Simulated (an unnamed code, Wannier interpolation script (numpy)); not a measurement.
**Strain and the Hall conductivities of BiTe**

Aim: follow the Hall conductivities of BiTe as the cell is strained.

Calculated with the unnamed code; PBE, plane waves, spinors with spin–orbit coupling; Wannier interpolation.

## Step 1: Set-up

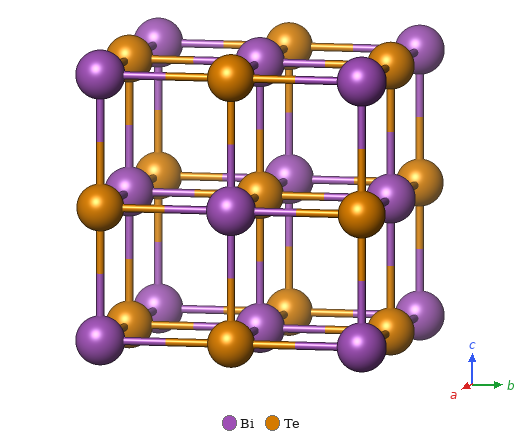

Start, viewed slightly off an axis; bismuth purple, tellurium orange. This picture shows the conventional cell, with its axes. Some periodic images of atoms are drawn too.

The cell is taken from the Crystallography Open Database. 

## Step 2: The state with spin–orbit coupling, the unnamed code

Without spin–orbit coupling the spin Hall conductivity of a non-magnetic crystal vanishes, so the run uses two-component states. It also sets the energy scale for the windows of the Wannier step. A path through the zone is solved too, as a test for the model.

The input, input.yaml:

```yaml
crystal:
  lattice:
    - [0.0, 3.235, 3.235]
    - [3.235, 0.0, 3.235]
    - [3.235, 3.235, 0.0]
  atoms:
    - { symbol: Bi, position: [0.0, 0.0, 0.0] }
    - { symbol: Te, position: [0.5, 0.5, 0.5] }
kpoints:
  mp_grid: { grid: [6, 6, 6] }
  band_path:
    path:
      - [0.0, 0.0, 0.0]
      - [0.5, 0.0, 0.5]
      - [0.625, 0.25, 0.625]
      - [0.375, 0.375, 0.75]
      - [0.0, 0.0, 0.0]
      - [0.5, 0.5, 0.5]
    npoints: 15
scf:
  occupations: { method: fermi_dirac, width: 0.05 }
  n_extra_bands: 7
  max_iter: 120
hamiltonian:
  xc: pbe
magnetization:
  noncollinear: true
  spin_orbit: true
output:
  write_bands: true
  eigenvalues: true
checkpoint:
  write: ck
```

Started as:

```
> dft run input.yaml --threads 2 --pin off --max-ram 5120MiB --backend cpu --events-out ev --progress --plain --runs-dir out
```

Numbers of over 12 decimals in the logs are rounded to 6 here.

The log of the run:

```text
scf.n_extra_bands = 7 over 31 filled bands (N_el = 31.0): the run solves 38 bands
Engine: dft, aarch64-unknown-linux-gnu
Pseudopotentials: kind: paw_fr
Pseudopotential: Bi, paw_fr, valence charge 15, recommended cutoff 420 eV (normal), Bi.paw#standard-fr
Pseudopotential: Te, paw_fr, valence charge 16, recommended cutoff 420 eV (normal), Te.paw#standard-fr
Functional definition: PBE
[...]
k-point 0: bands = [... 27 lower, 7.6759, 7.6759, 7.6759, 10.4328, 10.4328, 12.6771, 12.6771, 12.6771, ... 3 higher]
  k-point 1: bands = [... 27 lower, 7.7402, 7.8329, 7.8329, 9.7911, 9.7911, 11.5875, 11.5875, 11.7441, ... 3 higher]
  k-point 2: bands = [... 27 lower, 7.9565, 8.1379, 8.1379, 8.6654, 8.6654, 10.1981, 10.1981, 10.4372, ... 3 higher]
  k-point 15: bands = [... 27 lower, 5.1735, 7.2653, 7.2653, 10.5752, 10.5752, 13.1313, 13.1313, 13.7992, ... 3 higher]
[key lines of the parts left out:]
SCF converged after 8 iterations
Magnetization: |M| = 0.0000 μB,  M = (+0.0000, +0.0000, +0.0000) μB
Free energy (F): -19421.316421 eV
Fermi energy:    9.873247 eV
```

Elapsed: 28 s, on 2 threads of Arm Neoverse N1, shared host; peak memory 0.51 GiB.

This step gave:

```
Fermi energy : 9.873 eV
```

The run, held to time reversal, converged; its Fermi energy lies at 9.87 eV on this program's zero.

## Step 3: Wannier functions

Hall sums need up to millions of k-points, far too many to solve directly. Wannier functions carry the Hamiltonian from a coarse mesh to any point. States in the frozen window are kept exactly on the mesh, and the wide outer window gives the s and p orbitals states to project on.

Trial orbitals: Bi 6s, Bi 6p, Te 5s and Te 5p (16 spinor functions). The windows are counted from the Fermi energy of the run before: outer to 10.0 eV above it, frozen to -0.4 eV.

input.yaml, the sections that differ from step 2:

```yaml
kpoints:
  mp_grid: { grid: [6, 6, 6] }
checkpoint:
  read: ck
output:
  wannier:
    kmesh: [4, 4, 4]
    projections:
      - { species: Bi, l: s, shell: 6 }
      - { species: Bi, l: p, shell: 6 }
      - { species: Te, l: s, shell: 5 }
      - { species: Te, l: p, shell: 5 }
    seedname: w
    disentanglement:
      window: [-3.77, 19.87]
      frozen_window: [-3.77, 9.47]
      conv_tol: 1.0e-07
      mix: 1.0
    minimise: true
    conv_tol: 1.0e-05
    max_iter: 1500
    write_tb: true
# crystal, scf, hamiltonian, magnetization: as in step 2
```

The log of the run:

```text
[...]
Crystal: 2 atoms, lattice volume = 67.710 Å³
Basis set: ecut = 420 eV, 1363 PW (Γ)
Bands: 38, of which v1, the nominal top of the filled ones, is band 31 counted from 1 (30 counted from 0)
Symmetry: 48 space group operations + 48 with time reversal
[...]
k-points: 16 of 216
Projection manifold: j_resolved (fully-relativistic pseudo-atomic orbitals)
[...]
WARN: <dir> 612 periodic images of 584 elements of H(R) lie 4.88e-4 to 1.95e-3 Å beyond their element's nearest image, near the 9.77e-4 Å window within which an element is shared among its images; whether they share it moves the interpolated H(k) by 2.9e-2 eV (Frobenius norm, root mean square over the Brillouin zone); at the model's own mesh points H(k) does not change
[key lines of the parts left out:]
SCF converged after 3 iterations
Magnetization: |M| = 0.0000 μB,  M = (+0.0000, +0.0000, +0.0000) μB
Free energy (F): -19421.316421 eV
Fermi energy:    9.873262 eV
```

Wall time 49 s (2 threads); peak memory 0.6 GiB.

Numbers from this step:

| Item | Value |
| --- | --- |
| gauge-invariant spread | 23.33 Å² |
| total spread | 28.86 Å² |
| line searches of the spread | 46 |
| subspace iterations | 17 |
| mean miss of frozen states between mesh points | 0.008682 eV |

The run warns that some states missed the solver's threshold; the test on the path below shows whether that reached the model.

## Step 4: Sums over the zone

The spin Berry curvature peaks sharply where spin–orbit coupling splits states near the Fermi energy, so the sum is repeated on finer meshes, and a temperature smooths the occupation step.

A script picks the subspace from the projections, lowers the spread by a short descent, and takes spin and orbital operators from the orthonormalised projections. Pairs of states closer than 0.02 eV are damped in the spin and orbital sums (the key broadening serves the optics alone). Meshes are rounded to multiples of the Wannier mesh, and the results are averaged over the point group, which imposes its zeros and equalities. The tops of the windows are set anew from the energies on the Wannier mesh. 

The input, berry.in:

```
seed = w
model = projections
fermi_energy = 9.87325
temperature = 300
threads = 2
electrons = 11
meshes = 28 28 28  56 56 56  84 84 84
reduce_mesh = true
outer_window = -3.77 16.57
frozen_window = -3.77 9.72
subspace_iterations = 15
spread_steps = 150
start = atomic
broadening = 0.1
bands_file = bands.tsv
path = 0 0 0  0.5 0 0.5  0.625 0.25 0.625  0.375 0.375 0.75  0 0 0  0.5 0.5 0.5
check_window = 0.3
```

Started as:

```
> python berry.py berry.in
```

The log of the run:

```text
Wannier interpolation of Berry-phase quantities

 bands 50, functions 16, k-points 64 (4 4 4), neighbours 8
 states in the outer window: 16 to 26; frozen: 10 to 14
 subspace: Omega_I = 25.0765 A^2 after 7 iterations; least singular value of the projections 5.66e-01; spread descent 13 steps; share on the trial orbitals 0.9994
 total spread 35.6057 A^2
   n      centre (A)                     spread (A^2)
   1    0.0000    0.0000    0.0000     1.3945
   2    0.0000    0.0000    0.0000     1.3945
   3    0.0000    0.0000    0.0000     2.7651
   4    0.0000    0.0000    0.0000     2.7651
   5    0.0000    0.0000    0.0000     2.7652
   6    0.0000    0.0000    0.0000     2.7652
[...]
sums are averaged over 96 operations of the point group (48 with time reversal)
 Fermi level of the model for 11 electrons at 300 K: 9.6832 eV (-190 meV from the typed one)

 bands on the path within 0.3 eV of the Fermi level: miss against the run's own, r.m.s. 34.4 meV, largest 61 meV (82 levels)
 model ready after 4 s

 anomalous Hall conductivity at the Fermi level (S/cm)
   mesh            T = 0: yz          zx          xy    |  T: yz          zx          xy       seconds   points summed
   28   28   28          0.0         0.0         0.0  |         0.0         0.0         0.0      10.2     21952
   56   56   56          0.0         0.0         0.0  |         0.0         0.0         0.0       3.3      6656
   84   84   84          0.0         0.0         0.0  |         0.0         0.0         0.0       8.6     18304
 mesh 28 28 28: spin Hall z:xy x:yz y:zx      99.5      99.5      99.5; orbital     162.3     162.3     162.3; Nernst   0.000   0.000   0.000
 mesh 56 56 56: spin Hall z:xy x:yz y:zx      99.5      99.5      99.5; orbital     162.5     162.5     162.5; Nernst   0.000   0.000   0.000
 mesh 84 84 84: spin Hall z:xy x:yz y:zx      99.5      99.5      99.5; orbital     162.5     162.5     162.5; Nernst   0.000   0.000   0.000
 largest part removed by the averaging on the shifted mesh 28 28 28 (noise of model and mesh): ahc 0, shc 0, ohc 0

 at the Fermi level, T = 300 K: states below 11.001, density of states 0.954 /eV a cell
[...]
plasma energies xx yy zz (eV):    6.894    6.894    6.894
[...]
spin Hall conductivity ((hbar/e) S/cm); rows current, columns field
   x         0.0        0.0        0.0
             0.0        0.0       99.5
             0.0      -99.5        0.0
   y         0.0        0.0      -99.5
             0.0        0.0        0.0
            99.5        0.0        0.0
   z         0.0       99.5        0.0
           -99.5        0.0        0.0
             0.0        0.0        0.0
 orbital (atom-centred) Hall conductivity ((hbar/e) S/cm); rows current, columns field
   x         0.0        0.0        0.0
             0.0        0.0      162.5
             0.0     -162.5        0.0
   y         0.0        0.0     -162.5
             0.0        0.0        0.0
           162.5        0.0        0.0
   z         0.0      162.5        0.0
          -162.5        0.0        0.0
             0.0        0.0        0.0
[...]
done after 26 s
```

It took 27 s on 2 threads; peak memory 0.15 GiB; 50 s of CPU time.

The frozen window ends too close to the Fermi energy, so its sums are not taken as properties.

This step gave:

```
least singular value of the projections            : 0.5656
miss along the path near the Fermi energy, r.m.s.  : 0.03443 eV
miss along the path near the Fermi energy, largest : 0.06149 eV
```

## Step 5: The state with spin–orbit coupling, the unnamed code

The cell is changed (axial strain +0.040, counted from the unstrained cell), and the chain is run anew.

The cell differs from the one that the last finished run ended in (a 4.575 → 4.624 Å, b 4.575 → 4.624 Å, c 4.575 → 4.486 Å, α 60.0 → 61.0°, β 60.0 → 61.0°, γ 60.0 → 58.0°).

input.yaml, the sections that differ from step 3:

```yaml
crystal:
  lattice:
    - [0.0, 3.17217849, 3.3644]
    - [3.17217849, 0.0, 3.3644]
    - [3.17217849, 3.17217849, 0.0]
  atoms:
    - { symbol: Bi, position: [0.0, 0.0, 0.0] }
    - { symbol: Te, position: [0.5, 0.5, 0.5] }
kpoints:
  mp_grid: { grid: [6, 6, 6] }
  band_path:
    path:
      - [0.0, 0.0, 0.0]
      - [0.0, 0.5, 0.5]
      - [0.25, 0.75, 0.5]
      - [0.0, 0.5, 0.0]
      - [0.0, 0.0, 0.0]
      - [0.5, 0.5, 0.0]
    npoints: 15
output:
  write_bands: true
  eigenvalues: true
checkpoint:
  write: ck
# scf, hamiltonian, magnetization: as in step 3
```

Started as:

```
> dft run input.yaml --threads 2 --pin off --max-ram 5120MiB --backend cpu --events-out ev --progress --plain --runs-dir out
```

The log of the run:

```text
[...]
Crystal: 2 atoms, lattice volume = 67.710 Å³
Basis set: ecut = 420 eV, 1339 PW (Γ)
Bands: 38, of which v1, the nominal top of the filled ones, is band 31 counted from 1 (30 counted from 0)
Symmetry: 16 space group operations + 16 with time reversal
[...]
k-points: 30 of 216
Projection manifold: j_resolved (fully-relativistic pseudo-atomic orbitals)
[...]
k-point 0: bands = [... 27 lower, 7.4256, 7.9848, 7.9848, 10.2748, 10.2748, 12.4326, 12.4326, 13.1268, ... 3 higher]
  k-point 1: bands = [... 27 lower, 7.6046, 7.9974, 7.9974, 9.6720, 9.6720, 11.4620, 11.4620, 12.0311, ... 3 higher]
  k-point 2: bands = [... 27 lower, 7.9428, 8.1196, 8.1196, 8.6464, 8.6464, 10.1426, 10.1426, 10.5702, ... 3 higher]
  k-point 29: bands = [... 27 lower, 5.3687, 6.2175, 6.2175, 12.1659, 12.1659, 12.4637, 12.4637, 14.3175, ... 3 higher]
[key lines of the parts left out:]
SCF converged after 8 iterations
Magnetization: |M| = 0.0000 μB,  M = (+0.0000, +0.0000, +0.0000) μB
Free energy (F): -19421.286891 eV
Fermi energy:    9.781522 eV
```

It took 34 s on 2 threads; peak memory 0.53 GiB; 67 s of CPU time.

Read from the output:

* Fermi energy: 9.782 eV

The run, held to time reversal, converged; its Fermi energy lies at 9.78 eV on this program's zero.

## Step 6: Overlaps and projections

The Wannier step is made anew for this run.

Trial orbitals: Bi 6s, Bi 6p, Te 5s and Te 5p (16 spinor functions). The windows are counted from the Fermi energy of the run before: outer to 10.0 eV above it, frozen to -0.3 eV.

input.yaml, the sections that differ from step 5:

```yaml
kpoints:
  mp_grid: { grid: [6, 6, 6] }
checkpoint:
  read: ck
output:
  wannier:
    kmesh: [4, 4, 4]
    projections:
      - { species: Bi, l: s, shell: 6 }
      - { species: Bi, l: p, shell: 6 }
      - { species: Te, l: s, shell: 5 }
      - { species: Te, l: p, shell: 5 }
    seedname: w
    disentanglement: { window: [-3.8, 19.78], frozen_window: [-3.8, 9.51] }
# crystal, scf, hamiltonian, magnetization: as in step 5
```

The log of the run:

```text
[...]
Crystal: 2 atoms, lattice volume = 67.710 Å³
Basis set: ecut = 420 eV, 1339 PW (Γ)
Bands: 38, of which v1, the nominal top of the filled ones, is band 31 counted from 1 (30 counted from 0)
Symmetry: 16 space group operations + 16 with time reversal
[...]
k-points: 30 of 216
Projection manifold: j_resolved (fully-relativistic pseudo-atomic orbitals)
[...]
k-point 0: bands = [... 27 lower, 7.4256, 7.9848, 7.9848, 10.2748, 10.2748, 12.4326, 12.4326, 13.1268, ... 3 higher]
  k-point 1: bands = [... 27 lower, 7.6046, 7.9974, 7.9974, 9.6720, 9.6720, 11.4620, 11.4620, 12.0311, ... 3 higher]
  k-point 2: bands = [... 27 lower, 7.9428, 8.1196, 8.1196, 8.6464, 8.6464, 10.1426, 10.1426, 10.5702, ... 3 higher]
  k-point 29: bands = [... 27 lower, 5.3687, 6.2175, 6.2175, 12.1659, 12.1659, 12.4637, 12.4637, 14.3175, ... 3 higher]
[key lines of the parts left out:]
SCF converged after 3 iterations
Magnetization: |M| = 0.0000 μB,  M = (+0.0000, +0.0000, +0.0000) μB
Free energy (F): -19421.286891 eV
Fermi energy:    9.781530 eV
```

It took 78 s on 2 threads; peak memory 0.61 GiB; 2.6 min of CPU time.

The run warns that some states missed the solver's threshold; the test on the path below shows whether that reached the model.

The run wrote the overlaps, projections and energies for the next step.

## Step 7: Sums over the zone

The script again builds its own model from the overlaps and sums it.

The input, berry.in:

```
seed = w
model = projections
fermi_energy = 9.78152
temperature = 300
threads = 2
electrons = 11
meshes = 28 28 28  56 56 56  84 84 84
reduce_mesh = true
outer_window = -3.8 16.95
frozen_window = -3.8 9.76
subspace_iterations = 15
spread_steps = 150
start = atomic
broadening = 0.05
bands_file = bands.tsv
path = 0 0 0  0 0.5 0.5  0.25 0.75 0.5  0 0.5 -0  0 0 0  0.5 0.5 0
check_window = 0.3
```

Started as:

```
> python berry.py berry.in
```

The log of the run:

```text
Wannier interpolation of Berry-phase quantities

 bands 50, functions 16, k-points 64 (4 4 4), neighbours 10
 states in the outer window: 16 to 28; frozen: 10 to 14
 subspace: Omega_I = 24.9690 A^2 after 7 iterations; least singular value of the projections 5.49e-01; spread descent 26 steps; share on the trial orbitals 0.9992
 total spread 35.4840 A^2
   n      centre (A)                     spread (A^2)
   1    0.0000    0.0000    0.0000     1.3927
   2    0.0000    0.0000    0.0000     1.3927
   3    0.0000    0.0000    0.0000     2.8279
   4    0.0000    0.0000    0.0000     2.8279
   5    0.0000    0.0000    0.0000     2.7147
   6    0.0000    0.0000    0.0000     2.7147
[...]
sums are averaged over 32 operations of the point group (16 with time reversal)
 Fermi level of the model for 11 electrons at 300 K: 9.6694 eV (-112 meV from the typed one)

 bands on the path within 0.3 eV of the Fermi level: miss against the run's own, r.m.s. 47.0 meV, largest 119 meV (90 levels)
 model ready after 7 s

 anomalous Hall conductivity at the Fermi level (S/cm)
   mesh            T = 0: yz          zx          xy    |  T: yz          zx          xy       seconds   points summed
   28   28   28          0.0         0.0         0.0  |         0.0         0.0         0.0      10.4     21952
   56   56   56          0.0         0.0         0.0  |         0.0         0.0         0.0       7.5     15616
   84   84   84          0.0         0.0         0.0  |         0.0         0.0         0.0      21.3     46464
 mesh 28 28 28: spin Hall z:xy x:yz y:zx     106.0      92.4      92.9; orbital     114.6     164.5     170.8; Nernst   0.000   0.000   0.000
 mesh 56 56 56: spin Hall z:xy x:yz y:zx     106.0      92.4      92.8; orbital     114.5     164.6     171.0; Nernst   0.000   0.000   0.000
 mesh 84 84 84: spin Hall z:xy x:yz y:zx     105.8      92.3      92.8; orbital     114.4     164.5     170.9; Nernst   0.000   0.000   0.000
 largest part removed by the averaging on the shifted mesh 28 28 28 (noise of model and mesh): ahc 0, shc 0, ohc 0

 at the Fermi level, T = 300 K: states below 11.000, density of states 0.981 /eV a cell
[...]
plasma energies xx yy zz (eV):    6.714    6.714    7.079
[...]
spin Hall conductivity ((hbar/e) S/cm); rows current, columns field
   x         0.0        0.0        0.0
             0.0        0.0       92.3
             0.0      -92.8        0.0
   y         0.0        0.0      -92.3
             0.0        0.0        0.0
            92.8        0.0        0.0
   z         0.0      105.8        0.0
          -105.8        0.0        0.0
             0.0        0.0        0.0
 orbital (atom-centred) Hall conductivity ((hbar/e) S/cm); rows current, columns field
   x         0.0        0.0        0.0
             0.0        0.0      164.5
             0.0     -170.9        0.0
   y         0.0        0.0     -164.5
             0.0        0.0        0.0
           170.9        0.0        0.0
   z         0.0      114.4        0.0
          -114.4        0.0        0.0
             0.0        0.0        0.0
[...]
done after 46 s
```

It took 47 s on 2 threads; peak memory 0.18 GiB; 91 s of CPU time.

The frozen window ends too close to the Fermi energy, so its sums are not taken as properties.

Read from the output:

- least singular value of the projections: 0.5493
- miss along the path near the Fermi energy, r.m.s.: 0.04705 eV
- miss along the path near the Fermi energy, largest: 0.1194 eV

## Step 8: SCF on spinors, the unnamed code

The cell is changed (volume strain -0.030, counted from the unstrained cell), and the chain is run anew.

The cell differs from the one that the last finished run ended in (a 4.624 → 4.529 Å, b 4.624 → 4.529 Å, c 4.486 → 4.529 Å, α 61.0 → 60.0°, β 61.0 → 60.0°, γ 58.0 → 60.0°).

input.yaml, the sections that differ from step 6:

```yaml
crystal:
  lattice:
    - [0.0, 3.202321, 3.202321]
    - [3.202321, 0.0, 3.202321]
    - [3.202321, 3.202321, 0.0]
  atoms:
    - { symbol: Bi, position: [0.0, 0.0, 0.0] }
    - { symbol: Te, position: [0.5, 0.5, 0.5] }
kpoints:
  mp_grid: { grid: [6, 6, 6] }
  band_path:
    path:
      - [0.0, 0.0, 0.0]
      - [0.5, 0.0, 0.5]
      - [0.625, 0.25, 0.625]
      - [0.375, 0.375, 0.75]
      - [0.0, 0.0, 0.0]
      - [0.5, 0.5, 0.5]
    npoints: 15
output:
  write_bands: true
  eigenvalues: true
checkpoint:
  write: ck
# scf, hamiltonian, magnetization: as in step 6
```

Started as:

```
> dft run input.yaml --threads 2 --pin off --max-ram 5120MiB --backend cpu --events-out ev --progress --plain --runs-dir out
```

The log of the run:

```text
[...]
Crystal: 2 atoms, lattice volume = 65.679 Å³
Basis set: ecut = 420 eV, 1243 PW (Γ)
Bands: 38, of which v1, the nominal top of the filled ones, is band 31 counted from 1 (30 counted from 0)
Symmetry: 48 space group operations + 48 with time reversal
[...]
k-points: 16 of 216
Projection manifold: j_resolved (fully-relativistic pseudo-atomic orbitals)
[...]
k-point 0: bands = [... 27 lower, 8.0685, 8.0685, 8.0685, 10.9577, 10.9577, 13.2148, 13.2148, 13.2148, ... 3 higher]
  k-point 1: bands = [... 27 lower, 8.1339, 8.2501, 8.2501, 10.2893, 10.2893, 12.0887, 12.0887, 12.2371, ... 3 higher]
  k-point 2: bands = [... 27 lower, 8.3561, 8.5851, 8.5851, 9.1287, 9.1287, 10.6611, 10.6611, 10.8840, ... 3 higher]
  k-point 15: bands = [... 27 lower, 5.4783, 7.6623, 7.6623, 11.0959, 11.0959, 13.5644, 13.5644, 14.4034, ... 3 higher]
[key lines of the parts left out:]
SCF converged after 7 iterations
Magnetization: |M| = 0.0000 μB,  M = (+0.0000, +0.0000, +0.0000) μB
Free energy (F): -19421.280425 eV
Fermi energy:    10.366356 eV
```

Wall time 27 s (2 threads); peak memory 0.5 GiB.

Numbers from this step:

```
Fermi energy : 10.37 eV
```

The run, held to time reversal, converged; its Fermi energy lies at 10.37 eV on this program's zero.

[end of part 1 of 2]

[Logs and program files are shortened in this print: banners, set-up blocks, solver, clock and traceback lines can be left out without a mark of their own.]

[Logs are printed without paths, hosts, clocks, repeated set-up lines and the standing remarks that a program may print on its own settings, such as how far it seeks lower states.]

[Hosts, paths, dates, database ids (printed as entryN), source tags and the programs' standing remarks are cut or masked in the printed files.]

[Where a cell is said to come from a database of computed structures, the database is the Materials Project.]

[Lattice constants of own cells that a recipe calls measured were typed without a cited source.]
